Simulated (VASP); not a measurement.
TiSi: single-point calculation

TiSi (Cm, 2 atoms in the cell), computed with Kohn-Sham DFT of a periodic cell, PBE, VASP PAW PBE potentials, recommended, no spin polarisation (VASP 6.6.1).

The structure derives from a Materials Project entry. It belongs to a series of runs on one base structure; here: grid = ENCUT=460 k=10x10x8 ISMEAR=-1 SIGMA=0.15 PREC=Accurate EDIFF=1e-06 LREAL=False ADDGRID=False LASPH=True; atoms moved at random by about 0.1 A.

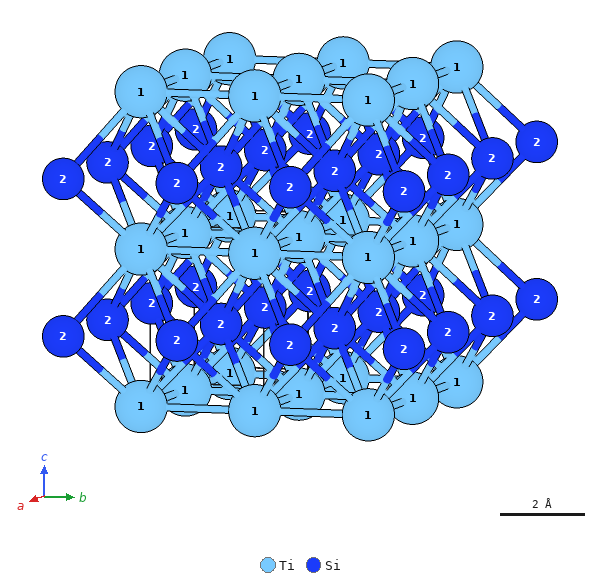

*The structure as given in the input (ball-and-stick view of the cell of the calculation, repeated 3 × 3 × 2, seen slightly off an axis; atoms are numbered from 1 in the order of the input).*

**INCAR**
```
ADDGRID = F ; ALGO = Normal
EDIFF = 1E-6 ; ENCUT = 460
GGA = PE ; ISIF = 2
ISMEAR = -1 ; LASPH = T
LCHARG = F ; LREAL = F
LWAVE = F ; NELM = 100
PREC = Accurate ; SIGMA = 0.15
```

**KPOINTS**
```
k-points
0
Gamma
  10 10 8
```

**POSCAR**
```
TiSi
1.0
    1.8161780000     -2.1176240000      0.0000000000
    1.8161780000      2.1176240000      0.0000000000
    0.0000000000      0.0000000000      3.8039340000
Ti Si
1 1
Direct
    0.4834930000      0.4984350000      0.0139910000
   -0.0019200000      0.0131110000      0.5008130000
```

Launched with:
```bash
cat potpaw_PBE.64/Ti_sv/POTCAR potpaw_PBE.64/Si/POTCAR > POTCAR
mpirun -np 1 vasp_std > vasp.out
```

**OSZICAR**
```
N       E                     dE             d eps       ncg     rms          rms(c)
DAV:   1     0.105889125703E+03    0.10589E+03   -0.80296E+03  9696   0.137E+03
DAV:   2    -0.532449196252E+01   -0.11121E+03   -0.10744E+03  9836   0.342E+02
DAV:   3    -0.154752256725E+02   -0.10151E+02   -0.98503E+01 18268   0.882E+01
DAV:   4    -0.159051554933E+02   -0.42993E+00   -0.42809E+00 11700   0.161E+01
DAV:   5    -0.159219535707E+02   -0.16798E-01   -0.16793E-01 14612   0.292E+00    0.113E+01
DAV:   6    -0.145349888425E+02    0.13870E+01   -0.10044E+01 12276   0.378E+01    0.394E+00
DAV:   7    -0.143579140687E+02    0.17707E+00   -0.11936E+00 11608   0.127E+01    0.275E+00
DAV:   8    -0.143474606462E+02    0.10453E-01   -0.16658E-01 10820   0.461E+00    0.683E-01
DAV:   9    -0.143448487982E+02    0.26118E-02   -0.20326E-02 11192   0.192E+00    0.308E-01
DAV:  10    -0.143455158881E+02   -0.66709E-03   -0.18938E-03 13200   0.479E-01    0.603E-02
DAV:  11    -0.143454980932E+02    0.17795E-04   -0.20918E-04 11236   0.131E-01    0.565E-02
DAV:  12    -0.143454969831E+02    0.11101E-05   -0.22343E-05 11924   0.522E-02    0.148E-02
DAV:  13    -0.143454960500E+02    0.93304E-06   -0.13444E-06  7564   0.145E-02
   1 F= -.14345496E+02 E0= -.14299406E+02  d E =-.921799E-01
```

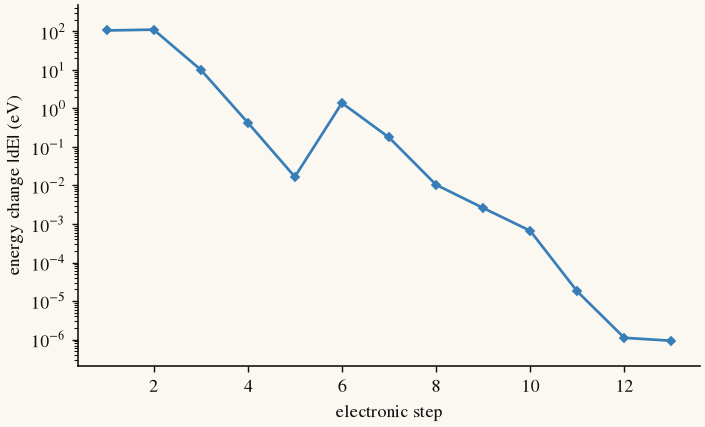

*Convergence of the self-consistent field: energy change |dE| against the electronic step.*

It takes 13 electronic steps. The density is held fixed in the first few steps, and dE rises again when its update begins.

**Parts of OUTCAR**
```
EDIFF = 1E-6
   ENCUT = 460
   GGA = PE
   ISIF = 2
   ISMEAR = -1
   LASPH = T
   LREAL = F
   NELM = 100
   PREC = Accurate

 Found    404 irreducible k-points:

 Following reciprocal coordinates:
            Coordinates               Weight
  0.000000  0.000000  0.000000      1.000000
  0.100000 -0.000000  0.000000      2.000000
 -0.000000  0.100000  0.000000      2.000000
  0.200000 -0.000000  0.000000      2.000000
 -0.000000  0.200000  0.000000      2.000000
  0.300000 -0.000000  0.000000      2.000000
   k-points           NKPTS =    404   k-points in BZ     NKDIM =    404   number of bands    NBANDS=     12
   number of dos      NEDOS =    301   number of ions     NIONS =      2
   total plane-waves  NPLWV =  11200
   dimension x,y,z NGX =    20 NGY =   20 NGZ =   28
   dimension x,y,z NGXF=    40 NGYF=   40 NGZF=   56
   ions per type =               1   1
   NGX,Y,Z   is equivalent  to a cutoff of  11.92, 11.92, 12.24 a.u.
   NGXF,Y,Z  is equivalent  to a cutoff of  23.84, 23.84, 24.47 a.u.
 SYSTEM =  unknown system
   PREC   = accura    normal or accurate (medium, high low for compatibility)
   ISTART =      0    job   : 0-new  1-cont  2-samecut
   ICHARG =      2    charge: 1-file 2-atom 10-const
   ISPIN  =      1    spin polarized calculation?
   LNONCOLLINEAR =      F non collinear calculations
   LSORBIT =      F    spin-orbit coupling
   LASPH  =      T    aspherical Exc in radial PAW
   ENCUT  =  460.0 eV  33.81 Ry    5.81 a.u.   4.88  4.88  6.65*2*pi/ulx,y,z
   NELM   =    100;   NELMIN=  2; NELMDL= -5     # of ELM steps
   EDIFF  = 0.1E-05   stopping-criterion for ELM
   LREAL  =      F    real-space projection
   EDIFFG = 0.1E-04   stopping-criterion for IOM
   NSW    =      0    number of steps for IOM
   IBRION =     -1    ionic relax: 0-MD 1-quasi-New 2-CG
   NFREE  =      0    steps in history (QN), initial steepest desc. (CG)
   ISIF   =      2    stress and relaxation
   ISYM   =      2    0-nonsym 1-usesym 2-fastsym
   POTIM  = 0.5000    time-step for ionic-motion
   TEBEG  =    0.0;   TEEND  =   0.0 temperature during run
   PSTRESS=    0.0 pullay stress
   NELECT =      16.0000    total number of electrons
   NUPDOWN=      -1.0000    fix difference up-down
   EMIN   =  10.00;   EMAX   =-10.00  energy-range for DOS
   EFERMI =   0.00;   METHOD = LEGACY
   ISMEAR =    -1;   SIGMA  =   0.15  broadening in eV -4-tet -1-fermi 0-gaus
   EFERMI_NEDOS =   21; number of points for ismear=-14 and -15
   IALGO  =     38    algorithm
   IMIX   =      4    mixing-type and parameters
     AMIX     =   0.40;   BMIX     =  1.00
     AMIX_MAG =   1.60;   BMIX_MAG =  1.00
  volume/ion in A,a.u.               =      14.63        98.73
  Fermi-wavevector in a.u.,A,eV,Ry     =   1.338725  2.529824 24.384157  1.792185
  Thomas-Fermi vector in A             =   2.467173
   LORBIT       =      0    0 simple, 1 ext, 2 COOP (PROOUT), +10 PAW based schemes
   GGA     = PE    functional components
   LHFCALC =     F    Hartree Fock is set to
   AEXX    =    0.0000 exact exchange contribution
   IVDW    =     0    specifies the selected vdW correction
   LEPSILON=     F    determine dielectric tensor
   LRPA    =     F    only Hartree local field effects (RPA)
 non-spin polarized calculation
  energy-cutoff  :      460.00
  volume of cell :       29.26
 maximum number of plane-waves:       674
   NGX =  9   NGY =  9   NGZ = 13

 number of electron      16.0000003 magnetization

 Free energy of the ion-electron system (eV)
  ---------------------------------------------------
  ext. energy  EPLUGINS =         0.00000000
  ---------------------------------------------------
  free energy    TOTEN  =       -14.34549605 eV

  energy without entropy =      -14.25331616  energy(sigma->0) =      -14.29940610

 E-fermi :  10.1193     XC(G=0): -11.7295     alpha+bet :-17.7978

 val. band max:       10.1118068978   @ k =   0.1000   0.1000   0.3750
 cond. band min:      10.1299045112   @ k =  -0.1000   0.1000   0.5000
 fundamental gap:      0.0180976134
 Fermi energy:        10.1192574043

 k-point     1 :       0.0000    0.0000    0.0000
  band No.  band energies     occupation
      1     -46.5787      2.00000
      2     -22.9853      2.00000
      3     -22.5785      2.00000
      4     -22.4702      2.00000
      5      -1.6003      2.00000
      6       7.6931      2.00000
      7       8.4796      1.99996
      8       8.9891      1.99893
      9      11.7770      0.00003
     10      12.4586      0.00000
     11      13.0280      0.00000
     12      15.2931      0.00000

 k-point     2 :       0.1000   -0.0000    0.0000
  band No.  band energies     occupation
      1     -46.5721      2.00000
      2     -22.9785      2.00000
      3     -22.6091      2.00000
      4     -22.4903      2.00000
      5      -1.3998      2.00000
      6       7.8367      2.00000
      7       8.3542      1.99998
      8       8.9766      1.99902
      9      11.9531      0.00001
     10      12.4989      0.00000
     11      12.7977      0.00000
     12      14.1897      0.00000

 k-point     3 :      -0.0000    0.1000    0.0000
  band No.  band energies     occupation
      1     -46.5721      2.00000
      2     -22.9785      2.00000
      3     -22.6091      2.00000
      4     -22.4903      2.00000
      5      -1.3998      2.00000
      6       7.8367      2.00000
      7       8.3542      1.99998
      8       8.9766      1.99902
      9      11.9531      0.00001
     10      12.4989      0.00000
     11      12.7977      0.00000
     12      14.1897      0.00000

 k-point     4 :       0.2000   -0.0000    0.0000
  band No.  band energies     occupation
      1     -46.5548      2.00000
      2     -22.9608      2.00000
      3     -22.7288      2.00000
      4     -22.5018      2.00000
      5      -0.8086      2.00000
      6       7.9229      2.00000
      7       8.1948      1.99999
      8       8.7004      1.99984
      9      12.2350      0.00000
     10      12.3850      0.00000
     11      12.6195      0.00000
     12      12.9035      0.00000

 k-point     5 :      -0.0000    0.2000    0.0000
  band No.  band energies     occupation
      1     -46.5548      2.00000
      2     -22.9608      2.00000
      3     -22.7288      2.00000
      4     -22.5018      2.00000
      5      -0.8086      2.00000
      6       7.9229      2.00000
      7       8.1948      1.99999
      8       8.7004      1.99984
      9      12.2350      0.00000
     10      12.3850      0.00000
     11      12.6195      0.00000
     12      12.9035      0.00000

 k-point     6 :       0.3000   -0.0000    0.0000
  band No.  band energies     occupation
      1     -46.5333      2.00000
      2     -22.9388      2.00000
      3     -22.8932      2.00000
      4     -22.4961      2.00000
      5       0.1443      2.00000
      6       6.9493      2.00000
      7       7.6473      2.00000
      8       8.8916      1.99944
      9      11.9553      0.00001
     10      12.3633      0.00000
     11      12.6980      0.00000
     12      13.6254      0.00000

 [... further k-points ...]

------------------------ aborting loop because EDIFF is reached ----------------------------------------

  FORCE on cell =-STRESS in cart. coord.  units (eV):
  Direction    XX          YY          ZZ          XY          YZ          ZX
  --------------------------------------------------------------------------------------
  -------------------------------------------------------------------------------------
  Total        0.0676868     -0.0128286      0.1292149     -0.0002272     -0.0001727     -0.0766690
  in kB        3.7063334     -0.7024549      7.0754300     -0.0124407     -0.0094568     -4.1981717
  external PRESSURE =       3.3597695 kB  Pullay stress =       0.0000000 kB

 VOLUME and BASIS-vectors are now :
 -----------------------------------------------------------------------------
  energy-cutoff  :      460.00
  volume of cell :       29.26
      direct lattice vectors                 reciprocal lattice vectors
     1.816178000 -2.117624000  0.000000000     0.275303412 -0.236113682  0.000000000
     1.816178000  2.117624000  0.000000000     0.275303412  0.236113682  0.000000000
     0.000000000  0.000000000  3.803934000     0.000000000  0.000000000  0.262885739

 POSITION                                       TOTAL-FORCE (eV/Angst)
 -----------------------------------------------------------------------------------
      1.78336      0.03164      0.05322         0.332375      0.000201     -0.419111
      1.83650     -2.08579      1.90506        -0.332375     -0.000201      0.419111
 -----------------------------------------------------------------------------------
    total drift:                                0.000014      0.000042      0.000371

  FREE ENERGIE OF THE ION-ELECTRON SYSTEM (eV)
  ---------------------------------------------------
  free  energy   TOTEN  =       -14.3454960500 eV

  energy  without entropy=      -14.2533161563  energy(sigma->0) =      -14.29940610
```

**CONTCAR**
```
TiSi
   1.00000000000000
     1.8161780000000001   -2.1176240000000002    0.0000000000000000
     1.8161780000000001    2.1176240000000002    0.0000000000000000
     0.0000000000000000    0.0000000000000000    3.8039339999999999
  Ti              Si
     1     1
Direct
     0.4834930000000028    0.4984350000000006    0.0139909999999972
     0.9980800000000016    0.0131110000000021    0.5008130000000008

  0.00000000E+00  0.00000000E+00  0.00000000E+00
  0.00000000E+00  0.00000000E+00  0.00000000E+00
```

**Summary**

- outcome: converged
- space group (tolerance 0.01 Å): Cm (8)
- electrons treated: 16
- free energy: −14.3455 eV
- Fermi energy: 10.119 eV
- gap on the k-point mesh: none (metallic)
- pressure: 0.34 GPa
- largest force (length of the vector): 0.535 eV/Å
- hardware: 1 thread of Intel Xeon (Granite Rapids), 192 GiB of memory available, shared host
- wall time: 39 s
- peak memory: 0.24 GiB

**Remarks**

Settings chosen away from the usual ones: grid = ENCUT=460 k=10x10x8 ISMEAR=-1 SIGMA=0.15 PREC=Accurate EDIFF=1e-06 LREAL=False ADDGRID=False LASPH=True; atoms moved at random by about 0.1 A. The settings depart from the standard set-up of this series, which can bear on the numbers.
